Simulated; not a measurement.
# CaGdS$_{2}$: single-point calculation

System: CaGdS$_{2}$ (4 atoms in the cell).
Method: DFT PBEsol, scalar-relativistic, plane waves, PAW, spin-polarised.

The structure derives from a Materials Project entry. Figures and captions count atoms from 1; the log counts them from 0 in places.

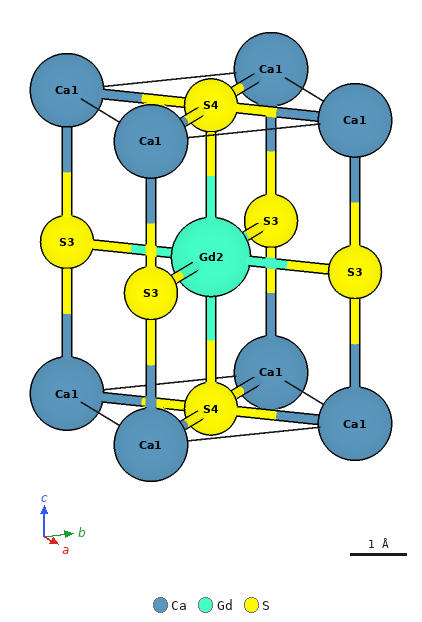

**Figure 1.** The input geometry (ball-and-stick view of the cell of the calculation, seen slightly off an axis; atoms are numbered from 1 in the order of the input). An atom can appear more than once, as a periodic image. Near neighbours in the periodic cell (some may lie outside the picture): Ca has 6 S at 2.82 to 2.83 Å; Gd has 6 S at 2.82 to 2.83 Å; S has 2 Ca at 2.83 Å and 4 Gd at 2.82 Å; S has 4 Ca at 2.82 Å and 2 Gd at 2.83 Å.

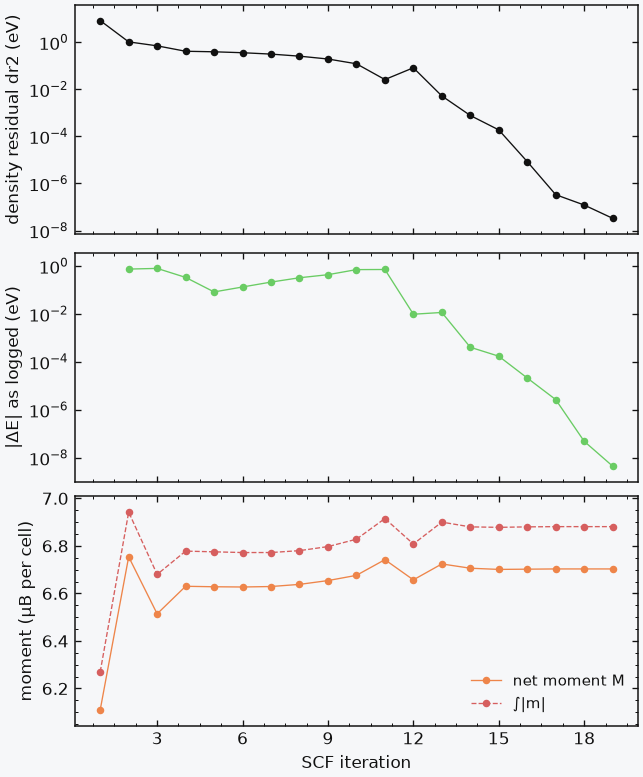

**Figure 2.** Convergence of the self-consistent field: density residual dr2, size of the energy change and magnetic moment against the SCF iteration. The residual comes down, with one marked jump up, by a factor of about 3, at step 12. The net moment goes from 6.1 to 6.7 μB per cell.

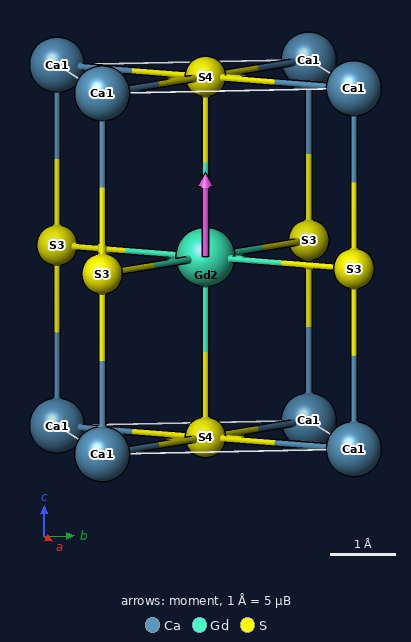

**Figure 3.** Magnetic moments of the sites as pink arrows (ball-and-stick view of the cell of the calculation, seen slightly off an axis; atoms are numbered from 1 in the order of the input); small moments hardly show. The run is collinear, so the axis drawn is arbitrary. Site moments: Gd2 (6.73 μB). They are counted near the atoms and needn't add up to the moment of the cell.

These pictures come from the run below.

The input
```yaml
crystal:
  lattice:
    - [3.99067052, 0.0, 0.0]
    - [0.0, 3.99067052, 0.0]
    - [0.0, 0.0, 5.66599971]
  atoms:
    - { symbol: Ca, position: [0.0, 0.0, 0.0] }
    - { symbol: Gd, position: [0.5, 0.5, 0.5], spin: 7.0 }
    - { symbol: S, position: [0.0, 0.0, 0.5] }
    - { symbol: S, position: [0.5, 0.5, 0.0] }
basis:
  ecutwfc: 420
kpoints:
  mp_grid: { grid: [4, 4, 4] }
hamiltonian:
  xc: pbesol
scf:
  occupations: { method: gaussian, width: 0.1 }
  lower_state_search: "off"
output:
  forces: true
  stress: true
  eigenvalues: true
  populations: true
  hubbard: { sites: [{ species: Gd, l: f }] }
magnetization:
  spin_polarized: true
```

Command:
```bash
dft run input.yaml --threads 8 --pin off --max-ram 14336MiB --backend cpu --events-out ev --progress --plain --runs-dir out
```

What the program printed
```
Gd: projections on atomic orbitals take those of the free atom [Kr 4d10] 4f7 5s2 5p6 5d1 6s2, of charge +0.00 (hamiltonian.pseudopotentials.projection_atoms); the dataset's partial waves leave at most 2.5e-4 of an orbital's norm unspanned inside its sphere
Engine: dft, aarch64-unknown-linux-gnu
Pseudopotentials: kind: paw
Pseudopotential: Ca, paw, valence charge 10, recommended cutoff 420 eV (normal), Ca.paw
Pseudopotential: Gd, paw, valence charge 18, recommended cutoff 420 eV (normal), Gd.paw
Pseudopotential: S, paw, valence charge 6, recommended cutoff 420 eV (normal), S.paw
Functional definition: PBEsol
  exchange = pbesol_x
  correlation = pbesol_c
Crystal: 4 atoms, lattice volume = 90.234 Å³
Basis set: ecut = 420 eV, 1787 PW (Γ), exchange–correlation on 54×54×80 points (8 copies of the dense FFT grid, shifted against one another)
Bands: 29, of which v1, the nominal top of the filled ones, is band 20 counted from 1 (19 counted from 0)
Symmetry: 16 space group operations
Space group: P4/mmm (ITA 123), of the structure as read, at distance tolerance 4.5e-5 Å
Magnetic group: BNS 123.339 (UNI 999), of the structure as read, at distance tolerance 4.5e-5 Å
k-points: 18 of 64
Non-local potential: Ca, projectors of the file, l = 0: 3, l = 1: 2, l = 2: 2
Non-local potential: Gd, projectors of the file, l = 0: 3, l = 1: 2, l = 2: 2, l = 3: 3
Non-local potential: S, projectors of the file, l = 0: 2, l = 1: 2, l = 2: 2
PAW form: soft (Blöchl's): semilocal exchange-correlation on the pseudo side does not see the compensation charge
PAW frozen core: Ca, regenerated for the run's functional, and the local potential with it (the file was generated under x = pbe(κ = 0.804, μ = 0.2195149727645171), c = pbe(β = 0.06672455060314922))
PAW frozen core: Gd, regenerated for the run's functional, and the local potential with it (the file was generated under x = pbe(κ = 0.804, μ = 0.2195149727645171), c = pbe(β = 0.06672455060314922))
PAW frozen core: S, regenerated for the run's functional, and the local potential with it (the file was generated under x = pbe(κ = 0.804, μ = 0.2195149727645171), c = pbe(β = 0.06672455060314922))
PAW one-centre angular grid: Ca, 110 points (default); XC on 64 Gauss nodes
PAW one-centre angular grid: Gd, 590 points (default); XC on 64 Gauss nodes
PAW one-centre angular grid: S, 110 points (default); XC on 64 Gauss nodes
Initial density: superposition of atomic densities (chi_scale 0.1, normalization cell, long waves kept (reshape's long-wave potential 0.00 eV rms))
Starting moments: Σ|m| = 7 μB on 1 of 4 sites
Initial wavefunctions: pseudopotential atomic-orbital guess
Functional: x = pbesol(κ = 0.804, μ = 0.12345679012345678), c = pbesol(β = 0.046)
SCF iter   1: F=—  HF=-12798.726788 eV  |F-HF|=—  |Δ(HF+E_count)|=         —  Δρ=1.52e-1 (↑1.52e-1 ↓9.17e-2)  dr2=8.28e0  dr2_m=1.16e1  M=6.110 μB ∫|m|=6.270 μB  β_m=0.71  ethr=3.10e-3  ⟨swp⟩=8.8  Hψ=5599  notcnv=0
Mixer restart at iter 1: flushing history
preconditioner: auto → Kerker (q_TF=auto, 2.382 Å⁻¹)  [metal: Δε(μ)=0.100 eV  Ē_g=12.410 eV  σ=0.100 eV  W_gap=0.44  n_scr=20 (ndim 8)  ℏωp=23.5 eV  f_vac=0.000  D(μ)=18.59/eV (n_scr^D=358)]
spin=Collinear: Kerker preconditioning applied to the charge; magnetization (m = ρ↑ − ρ↓) channel mixes plain (no charge-response kernel on spin).
SCF iter   2: F=—  HF=-12797.983707 eV  |F-HF|=—  |Δ(HF+E_count)|=   7.43e-1  Δρ=9.40e-2 (↑6.91e-2 ↓9.40e-2)  dr2=1.03e0  dr2_m=5.37e0  M=6.754 μB ∫|m|=6.942 μB  β_m=0.53  ethr=3.10e-3  ⟨swp⟩=3.4  Hψ=2440  notcnv=0  defer=57
Mixer restart at iter 2: flushing history
SCF iter   3: F=—  HF=-12797.190252 eV  |F-HF|=—  |Δ(HF+E_count)|=   7.93e-1  Δρ=3.47e-2 (↑3.47e-2 ↓3.27e-2)  dr2=7.00e-1  dr2_m=8.32e-1  M=6.514 μB ∫|m|=6.680 μB  β_m=0.54  ethr=2.57e-3  ⟨swp⟩=2.4  Hψ=2109  notcnv=0  defer=43
Mixer restart at iter 3: flushing history
SCF iter   4: F=—  HF=-12797.523761 eV  |F-HF|=—  |Δ(HF+E_count)|=   3.34e-1  Δρ=2.70e-2 (↑1.97e-2 ↓2.70e-2)  dr2=4.12e-1  dr2_m=3.77e-1  M=6.630 μB ∫|m|=6.778 μB  β_m=0.10  ethr=1.75e-3  ⟨swp⟩=2.0  Hψ=1163  notcnv=0  defer=44
Mixer restart at iter 4: flushing history
SCF iter   5: F=—  HF=-12797.606414 eV  |F-HF|=—  |Δ(HF+E_count)|=   8.27e-2  Δρ=2.47e-2 (↑1.80e-2 ↓2.47e-2)  dr2=3.91e-1  dr2_m=3.09e-1  M=6.628 μB ∫|m|=6.775 μB  β_m=0.16  ethr=1.03e-3  ⟨swp⟩=1.0  Hψ=1047  notcnv=0  defer=44
Mixer restart at iter 5: flushing history
SCF iter   6: F=—  HF=-12797.739855 eV  |F-HF|=—  |Δ(HF+E_count)|=   1.33e-1  Δρ=2.17e-2 (↑1.58e-2 ↓2.17e-2)  dr2=3.57e-1  dr2_m=2.27e-1  M=6.627 μB ∫|m|=6.772 μB  β_m=0.25  ethr=9.76e-4  ⟨swp⟩=1.0  Hψ=999  notcnv=0  defer=44
Mixer restart at iter 6: flushing history
SCF iter   7: F=—  HF=-12797.953235 eV  |F-HF|=—  |Δ(HF+E_count)|=   2.13e-1  Δρ=1.80e-2 (↑1.28e-2 ↓1.80e-2)  dr2=3.12e-1  dr2_m=1.40e-1  M=6.629 μB ∫|m|=6.772 μB  β_m=0.38  ethr=8.93e-4  ⟨swp⟩=1.0  Hψ=999  notcnv=0  defer=44
Mixer restart at iter 7: flushing history
SCF iter   8: F=—  HF=-12798.276048 eV  |F-HF|=—  |Δ(HF+E_count)|=   3.23e-1  Δρ=1.40e-2 (↑9.58e-3 ↓1.40e-2)  dr2=2.55e-1  dr2_m=6.82e-2  M=6.638 μB ∫|m|=6.780 μB  β_m=0.55  ethr=7.81e-4  ⟨swp⟩=1.8  Hψ=1082  notcnv=0  defer=44
Mixer restart at iter 8: flushing history
SCF iter   9: F=—  HF=-12798.709505 eV  |F-HF|=—  |Δ(HF+E_count)|=   4.33e-1  Δρ=1.04e-2 (↑6.88e-3 ↓1.04e-2)  dr2=1.93e-1  dr2_m=2.40e-2  M=6.654 μB ∫|m|=6.797 μB  β_m=0.30  ethr=6.38e-4  ⟨swp⟩=1.9  Hψ=1147  notcnv=0  defer=46
Mixer restart at iter 9: flushing history
spin-set hold released at iteration 9 (site moments contracting): the magnetisation degrees of freedom join the quasi-Newton model from the next iteration; the mixer history was flushed
SCF iter  10: F=—  HF=-12799.415357 eV  |F-HF|=—  |Δ(HF+E_count)|=   7.06e-1  Δρ=9.31e-3 (↑5.40e-3 ↓9.31e-3)  dr2=1.21e-1  dr2_m=2.19e-2  M=6.676 μB ∫|m|=6.828 μB  β_m=0.65  ethr=4.83e-4  ⟨swp⟩=2.1  Hψ=1788  notcnv=0  defer=48
SCF iter  11: F=—  HF=-12800.129496 eV  |F-HF|=—  |Δ(HF+E_count)|=   7.14e-1  Δρ=3.96e-3 (↑1.39e-3 ↓3.96e-3)  dr2=2.59e-2  dr2_m=1.87e-3  M=6.742 μB ∫|m|=6.915 μB  β_m=0.80  ethr=3.01e-4  ⟨swp⟩=3.1  Hψ=2206  notcnv=0  defer=47
SCF iter  12: F=—  HF=-12800.139201 eV  |F-HF|=—  |Δ(HF+E_count)|=   9.71e-3  Δρ=8.90e-3 (↑1.41e-3 ↓8.90e-3)  dr2=8.19e-2  dr2_m=1.31e-2  M=6.657 μB ∫|m|=6.808 μB  β_m=0.52  ethr=6.48e-5  ⟨swp⟩=2.3  Hψ=2088  notcnv=0  defer=44  recentre
SCF iter  13: F=—  HF=-12800.127711 eV  |F-HF|=—  |Δ(HF+E_count)|=   1.15e-2  Δρ=1.41e-3 (↑8.07e-4 ↓1.41e-3)  dr2=5.21e-3  dr2_m=1.09e-4  M=6.724 μB ∫|m|=6.900 μB  β_m=0.54  ethr=6.48e-5  ⟨swp⟩=2.1  Hψ=1894  notcnv=0  defer=44
SCF iter  14: F=—  HF=-12800.127305 eV  |F-HF|=—  |Δ(HF+E_count)|=   4.06e-4  Δρ=7.28e-4 (↑3.74e-4 ↓7.28e-4)  dr2=7.71e-4  dr2_m=1.33e-4  M=6.706 μB ∫|m|=6.880 μB  β_m=0.77  ethr=1.30e-5  ⟨swp⟩=1.2  Hψ=1120  notcnv=0  defer=44
SCF iter  15: F=—  HF=-12800.127477 eV  |F-HF|=—  |Δ(HF+E_count)|=   1.72e-4  Δρ=3.17e-4 (↑1.13e-4 ↓3.17e-4)  dr2=1.88e-4  dr2_m=1.27e-5  M=6.701 μB ∫|m|=6.878 μB  β_m=0.76  ethr=1.93e-6  ⟨swp⟩=2.0  Hψ=1712  notcnv=0  defer=44
SCF iter  16: F=—  HF=-12800.127456 eV  |F-HF|=—  |Δ(HF+E_count)|=   2.12e-5  Δρ=4.61e-5 (↑4.61e-5 ↓3.73e-5)  dr2=8.46e-6  dr2_m=2.75e-7  M=6.702 μB ∫|m|=6.880 μB  β_m=0.88  ethr=4.69e-7  ⟨swp⟩=1.6  Hψ=1362  notcnv=0  defer=44
SCF iter  17: F=—  HF=-12800.127453 eV  |F-HF|=—  |Δ(HF+E_count)|=   2.66e-6  Δρ=1.66e-5 (↑8.24e-6 ↓1.66e-5)  dr2=3.33e-7  dr2_m=5.98e-8  M=6.703 μB ∫|m|=6.881 μB  β_m=0.93  ethr=2.12e-8  ⟨swp⟩=2.3  Hψ=1672  notcnv=0  defer=43
SCF iter  18: F=—  HF=-12800.127453 eV  |F-HF|=—  |Δ(HF+E_count)|=   4.84e-8  Δρ=8.06e-6 (↑2.56e-6 ↓8.06e-6)  dr2=1.21e-7  dr2_m=9.05e-9  M=6.703 μB ∫|m|=6.881 μB  β_m=0.96  ethr=8.33e-10  ⟨swp⟩=2.3  Hψ=1689  notcnv=0  defer=43
SCF iter  19: F=-12800.127453 eV  HF=-12800.127453 eV  |F-HF|=3.75e-8  |Δ(HF+E_count)|=   4.45e-9  Δρ=4.68e-6 (↑1.03e-6 ↓4.68e-6)  dr2=3.30e-8  dr2_m=3.38e-9  M=6.703 μB ∫|m|=6.881 μB  ethr=2.50e-10  ⟨swp⟩=9.9  Hψ=4102  notcnv=0
SCF 1 converged in 19 iterations: F = -12800.127453 eV  dr2 = 3.30e-8
  greatest PAW one-centre occupation: 0.998 electrons in one spin orbital (limit 2), on the Gd atom at site 1 (counted from 0), in its partial waves of l = 0
SCF converged after 19 iterations
Magnetization: 6.7032 μB (23.3516 up, 16.6484 down)
Absolute magnetization: 6.8812 μB (∫|ρ↑−ρ↓|, with the PAW one-centre terms)
Spin contamination: 0.1366 ħ² per cell (⟨S²⟩ above its minimum at these occupations)
Per-site moments (μB) at R_I (Å): [(-0.007479717845400539, 1.1640049517964641), (6.730280757496581, 1.1640049517964641), (-0.02614999288136194, 1.1640049517964641), (-0.009030017198754969, 1.1640049517964641)]
Free energy (F): -12800.127453 eV
Harris-Foulkes:  -12800.127453 eV  (|F-HF|=3.75e-8)
Internal energy: -12800.114928 eV  (E = F + TS)
E sigma→0 (E₀):  -12800.121191 eV
Entropy (-TS):   -0.012525 eV (-3.131 meV/atom)
Fermi energy:    10.888800 eV
--- Per-component energies (eV) ---
  E_band       = -141.801483
  E_kinetic    = 894.370477
  E_local      = -3189.773186  (includes V_loc(G=0)·N_el)
  E_nonlocal   = 421.011183
  E_hartree    = 1258.552331
  E_xc         = -560.586364
  E_vxc        = -598.807856  (∫ρ·V_xc dr)
  E_paw        = -8356.088337  (= ΣΔE_a)
  E_vpaw       = -185.696533  (= ΣTr[D̂ρ^β])
  E_aug_tail   = -0.000002  (compensation charges beyond the density's cutoff)
  E_ewald      = -3268.504894
  E_core_change = 0.903864  (= ΣΔE_core)
  E_smearing   = -0.012525  (= −TS)
  E_closure    = 0.000000  (closes the sum)
  Σ components = -12800.127453   (vs F -12800.127453, Δ=0.00e0)
--- Forces (eV/Å), atoms counted from 1 ---
  atom   1  Ca     0.00000000     0.00000000     0.00000000
  atom   2  Gd     0.00000000     0.00000000     0.00000000
  atom   3  S     -0.00000000    -0.00000000     0.00000000
  atom   4  S      0.00000000    -0.00000000     0.00000000
  max |Σ_I F_I| component: 5.11e-29 eV/Å
--- Stress (GPa, compression-positive) ---
       -2.957193       0.000000       0.000000
        0.000000      -2.957193       0.000000
        0.000000       0.000000      -3.511904
  P = ⅓ Tr σ = -3.1421 GPa (-31.421 kbar)
--- Band table (eV; the first three rows and the last of 36) ---
  k-point 0 ↑: bands = ["-34.5427", "-30.3627", "-12.1696", "-12.0037", "-12.0037", "-11.5084", "-11.4765", "-11.4765", "-3.4721", "-2.8077", "5.8830", "6.0234", "6.0234", "6.0580", "6.2352", "6.2352", "6.2679", "6.2848", "7.5153", "7.5153", "8.2304", "8.2439", "8.2439", "9.3540", "11.5181", "11.5181", "11.9721", "12.0606", "12.0719"]
  k-point 1 ↑: bands = ["-34.5427", "-30.3627", "-12.1742", "-12.0021", "-12.0021", "-11.5251", "-11.4781", "-11.4781", "-3.3360", "-2.7671", "5.6656", "5.9962", "6.0191", "6.0191", "6.2537", "6.2537", "6.2661", "6.2843", "7.1758", "7.5085", "7.5085", "8.0190", "8.0190", "9.4858", "11.6497", "12.1385", "12.2106", "12.2106", "12.3926"]
  k-point 2 ↑: bands = ["-34.5426", "-30.3626", "-12.1788", "-12.0004", "-12.0004", "-11.5416", "-11.4798", "-11.4798", "-3.1835", "-2.7369", "5.6118", "5.7055", "6.0146", "6.0146", "6.2643", "6.2744", "6.2744", "6.2839", "6.5287", "7.5079", "7.5079", "7.8219", "7.8219", "9.6535", "11.3128", "12.2146", "12.7461", "13.3129", "13.3129"]
  k-point 17 ↓: bands = ["-31.5689", "-30.3599", "-11.5617", "-11.5617", "-11.5290", "-10.0965", "-10.0965", "-10.0159", "-2.9168", "-2.3446", "6.1831", "6.2068", "6.2068", "6.3029", "6.5384", "6.5384", "11.0772", "11.0772", "11.2604", "11.2757", "11.2757", "11.3270", "11.3802", "12.3947", "12.3947", "13.1831", "13.1831", "14.3230", "14.4120"]
--- Löwdin populations: 4 sites ---
  site symbol       q [e]    m [muB]
     0     Ca      8.3693    -0.0019
     1     Gd     17.8284     6.7654
     2      S      6.5023    -0.0170
     3      S      6.8521    -0.0061
  spilling = 0.011199 (of n_electrons = 40.000000)
--- Occupation matrices: 1 shell (Löwdin-built; ε = 2.00e-2, provisional) ---
  Gd1 f_4F: site group D4h (4/mmm)
  Gd1 f_4F up     Tr n = 6.9918  λ = 0.998 0.998 0.999 0.999 0.999 0.999 1.000  [7× z3 0.14 (T1u 0.43) Eu(0.57)]
  Gd1 f_4F dn     Tr n = 0.2628  λ = 0.024 0.025 0.025 0.027 0.039 0.061 0.061  [5× z3 0.20 (T2u 0.47) Eu(0.40) | 2× x(x2-3y2) 0.50 (T1u 0.67) Eu(1.00)]
  Tr n, λ and their labels are of the run-group-symmetrised matrices; stabiliser: 16 of 32 elements of G0×{1,Θ} (closed), max defect 2.8e-15 at τ = 4.2e-3
```

File populations.tsv
```
# site	symbol	l	j	q_up	q_dn
# orbitals = lowdin
# n_electrons = 40.000000
# spilling = 0.011199
# projection_atom_Gd: [Kr 4d10] 4f7 5s2 5p6 5d1 6s2
0	Ca	0_3S	-	0.994493	0.994392
0	Ca	0_4S	-	0.192757	0.194929
0	Ca	1_3P	-	2.996435	2.996291
1	Gd	0_5S	-	0.989290	0.991039
1	Gd	0_6S	-	0.230202	0.223371
1	Gd	1_5P	-	2.994013	2.989152
1	Gd	2_5D	-	1.091565	1.065159
1	Gd	3_4F	-	6.991814	0.262764
2	S	0_3S	-	0.830752	0.832464
2	S	1_3P	-	2.411926	2.427166
3	S	0_3S	-	0.870504	0.871127
3	S	1_3P	-	2.552481	2.557938
```

Summary

```json
{"quantity": "outcome", "value": "converged"}
{"quantity": "space group (tolerance 0.01 Å)", "value": "P4/mmm (123)"}
{"quantity": "electrons treated", "value": "40"}
{"quantity": "free energy", "value": "−12800.1275 eV"}
{"quantity": "Fermi energy", "value": "10.889 eV"}
{"quantity": "gap on the k-point mesh", "value": "none (metallic)"}
{"quantity": "net moment of the cell", "value": "6.70 μB"}
{"quantity": "integrated absolute moment", "value": "6.88 μB"}
{"quantity": "pressure", "value": "−3.14 GPa"}
{"quantity": "largest force (length of the vector)", "value": "under 0.001 eV/Å"}
{"quantity": "hardware", "value": "8 threads of Arm Neoverse V2, 24 GiB of memory available, shared host"}
{"quantity": "wall time", "value": "1.8 s (CPU time 11 s)"}
{"quantity": "peak memory", "value": "0.48 GiB"}
```

Remarks

The electronic state found may not be the lowest one.
